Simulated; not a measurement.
**Single-point calculation of Au**

- system: Au (P6₃/mmc, 2 atoms in the cell)
- method: DFT, LDA, plane waves, PAW, no spin polarisation

The structure derives from a Materials Project entry. Figures and captions count atoms from 1; the log counts them from 0 in places.

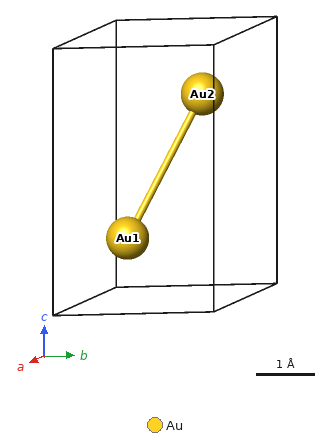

*The structure (ball-and-stick view of the cell of the calculation, seen slightly off an axis; atoms are numbered from 1 in the order of the input).*

## Input
```yaml
crystal:
  lattice:
    - [1.4185884684, -2.4571394298, 0.0]
    - [1.4185884684, 2.4571394298, 0.0]
    - [0.0, 0.0, 4.7610054188]
  atoms:
    - { symbol: Au, position: [0.6666592368, 0.3333407632, 0.25] }
    - { symbol: Au, position: [0.3333407632, 0.6666592368, 0.75] }
basis:
  ecutrho_ratio: 8
kpoints:
  mp_grid: { grid: [16, 16, 10] }
hamiltonian:
  xc: lda
scf:
  occupations: { method: fermi_dirac, width: 0.15 }
output:
  forces: true
  eigenvalues: true
  stress: true
```

Hardware: 1 thread of Intel Xeon (Sapphire Rapids), 32 GiB of memory available, shared host.

Launched with:
```bash
dft run input.yaml --threads 1 --pin off --max-ram 3072MiB --backend cpu --events-out ev --progress --plain --runs-dir out
```

## Log
```
Engine: dft, x86_64-unknown-linux-gnu
Pseudopotentials: kind: paw
Pseudopotential: Au, paw, valence charge 19, recommended cutoff 420 eV (normal), Au.paw
Functional definition: SPW92
  exchange = slater_x
  correlation = pw_c
Crystal: 2 atoms, lattice volume = 33.191 Å³
Basis set: ecut = 420 eV, 651 PW (Γ)
Bands: 23, of which v1, the nominal top of the filled ones, is band 19 counted from 1 (18 counted from 0)
Symmetry: 8 space group operations
Space group: Cmcm (ITA 63), of the structure as read, at distance tolerance 3.2e-5 Å
k-points: 438 of 2560
Non-local potential: Au, projectors of the file, l = 0: 3, l = 1: 2, l = 2: 2, l = 3: 1
PAW form: soft (Blöchl's): semilocal exchange-correlation on the pseudo side does not see the compensation charge
PAW frozen core: Au, regenerated for the run's functional, and the local potential with it (the file was generated under x = pbe(κ = 0.804, μ = 0.2195149727645171), c = pbe(β = 0.06672455060314922))
PAW one-centre angular grid: Au, 590 points (default); XC on 64 Gauss nodes
Initial density: superposition of atomic densities (neutral atoms: chi_scale 0, normalization atom), corrected by the library's trained network
Initial wavefunctions: pseudopotential atomic-orbital guess
Functional: x = slater, c = lda
SCF iter   1: F=—  HF=-25729.918420 eV  |F-HF|=—  |Δ(HF+E_count)|=         —  Δρ=8.73e-3  dr2=1.65e-2  ethr=1.77e-3  ⟨swp⟩=4.3  Hψ=36886  notcnv=0
preconditioner: auto → Kerker (q_TF=auto, 2.791 Å⁻¹)  [metal: Δε(μ)=0.024 eV  Ē_g=11.225 eV  σ=0.150 eV  W_gap=0.04  n_scr=10 (ndim 8)  ℏωp=30.2 eV  f_vac=0.000  D(μ)=0.67/eV (n_scr^D=2)]
SCF iter   2: F=—  HF=-25729.915042 eV  |F-HF|=—  |Δ(HF+E_count)|=   3.38e-3  Δρ=4.18e-3  dr2=3.11e-3  ethr=4.34e-5  ⟨swp⟩=1.9  Hψ=18106  notcnv=0
SCF iter   3: F=—  HF=-25729.913963 eV  |F-HF|=—  |Δ(HF+E_count)|=   1.08e-3  Δρ=6.81e-4  dr2=5.10e-5  ethr=8.19e-6  ⟨swp⟩=2.0  Hψ=13387  notcnv=0
SCF iter   4: F=—  HF=-25729.913970 eV  |F-HF|=—  |Δ(HF+E_count)|=   7.27e-6  Δρ=8.37e-5  dr2=9.30e-7  ethr=1.34e-7  ⟨swp⟩=2.2  Hψ=16232  notcnv=0
iter 5 did not close the SCF: its close was put off for the readings that it lacked (scf_convergence_deferred on its scf_iter line)
SCF iter   5: F=-25729.913970 eV  HF=-25729.913970 eV  |F-HF|=6.83e-9  |Δ(HF+E_count)|=   9.84e-8  Δρ=1.09e-5  dr2=3.17e-8  ethr=2.45e-9  ⟨swp⟩=2.8  Hψ=19849  notcnv=0
SCF iter   6: F=-25729.913970 eV  HF=-25729.913970 eV  |F-HF|=1.46e-10  |Δ(HF+E_count)|=   2.16e-9  Δρ=1.60e-6  dr2=6.11e-10  ethr=8.35e-11  ⟨swp⟩=1.2  Hψ=32044  notcnv=0
SCF 1 converged in 6 iterations: F = -25729.913970 eV  dr2 = 6.11e-10
  greatest PAW one-centre occupation: 1.003 electrons in one spin orbital (limit 2), on the Au atom at site 1 (counted from 0), in its partial waves of l = 0
SCF converged after 6 iterations
Free energy (F): -25729.913970 eV
Harris-Foulkes:  -25729.913970 eV  (|F-HF|=1.46e-10)
Internal energy: -25729.866894 eV  (E = F + TS)
E sigma→0 (E₀):  -25729.890432 eV
Entropy (-TS):   -0.047076 eV (-23.538 meV/atom)
Fermi energy:    20.974889 eV
--- Per-component energies (eV) ---
  E_band       = -404.997748
  E_kinetic    = 1211.134165
  E_local      = -3342.795004  (includes V_loc(G=0)·N_el)
  E_nonlocal   = 162.606882
  E_hartree    = 1424.460166
  E_xc         = -454.074789
  E_vxc        = -550.880601  (∫ρ·V_xc dr)
  E_paw        = -18846.808991  (= ΣΔE_a)
  E_vpaw       = -733.984710  (= ΣTr[D̂ρ^β])
  E_aug_tail   = -0.000103  (compensation charges beyond the density's cutoff)
  E_ewald      = -5885.434653
  E_core_change = 1.045435  (= ΣΔE_core)
  E_smearing   = -0.047076  (= −TS)
  E_closure    = -0.000000  (closes the sum)
  Σ components = -25729.913970   (vs F -25729.913970, Δ=0.00e0)
--- Forces (eV/Å), atoms counted from 1 ---
  atom   1  Au     0.00000000    -0.00001987     0.00000000
  atom   2  Au     0.00000000     0.00001987     0.00000000
  max |Σ_I F_I| component: 3.39e-21 eV/Å
--- Stress (GPa, compression-positive) ---
        0.006293       0.000000       0.000000
        0.000000       0.005589       0.000000
        0.000000       0.000000       0.008897
  P = ⅓ Tr σ = 0.0069 GPa (0.069 kbar)
--- Band table (eV; the first three rows and the last of 438) ---
  k-point 0: bands = ["-84.6936", "-84.6820", "-36.1250", "-35.9371", "-35.9371", "-35.9059", "-35.9059", "-35.9018", "10.7632", "13.3053", "15.9767", "16.2702", "16.2707", "16.6026", "16.6029", "17.3430", "17.3433", "18.7987", "18.7988", "19.6603", "23.7723", "35.5187", "36.6653"]
  k-point 1: bands = ["-84.6934", "-84.6823", "-36.1196", "-35.9364", "-35.9364", "-35.9074", "-35.9066", "-35.9066", "10.8487", "13.3009", "15.9549", "16.2489", "16.2494", "16.5760", "16.5763", "17.4103", "17.4107", "18.7859", "18.7860", "19.1204", "24.4742", "35.2910", "36.8815"]
  k-point 2: bands = ["-84.6925", "-84.6831", "-36.1040", "-35.9342", "-35.9341", "-35.9234", "-35.9089", "-35.9089", "11.0993", "13.2728", "15.8989", "16.2067", "16.2071", "16.5042", "16.5045", "17.5860", "17.5864", "18.0795", "18.7413", "18.7414", "26.0097", "34.8949", "37.0340"]
  k-point 437: bands = ["-84.6775", "-84.6775", "-36.1481", "-36.1481", "-35.9737", "-35.9737", "-35.9681", "-35.9681", "13.7221", "13.7221", "14.8651", "14.8651", "17.4648", "17.4648", "18.5140", "18.5140", "19.2495", "19.2495", "21.3440", "21.3440", "25.0634", "25.0634", "34.2873"]
```

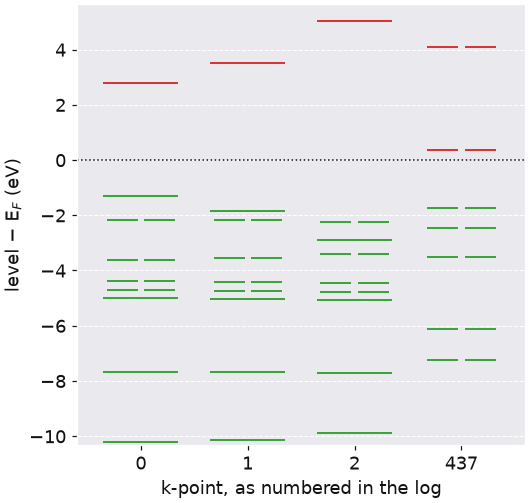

*Kohn–Sham levels near the Fermi level (dotted) at the few k-points that the log prints; levels within 0.02 eV of each other stand side by side.*

The system is metallic on the full mesh.

## Key numbers

```tsv
quantity	value
outcome	converged
space group (tolerance 0.01 Å)	P6₃/mmc (194)
electrons treated	38
free energy	−25729.9140 eV
Fermi energy	20.975 eV
gap on the k-point mesh	none (metallic)
pressure	0.01 GPa
largest force (length of the vector)	under 0.001 eV/Å
wall time	8.4 s
peak memory	0.56 GiB
```

Settings chosen away from the usual ones: basis.ecutrho_ratio set to 8; basis.ecutwfc removed. Results for this metal are sensitive to the k-point mesh. Spin–orbit coupling is left out, which matters for Au.
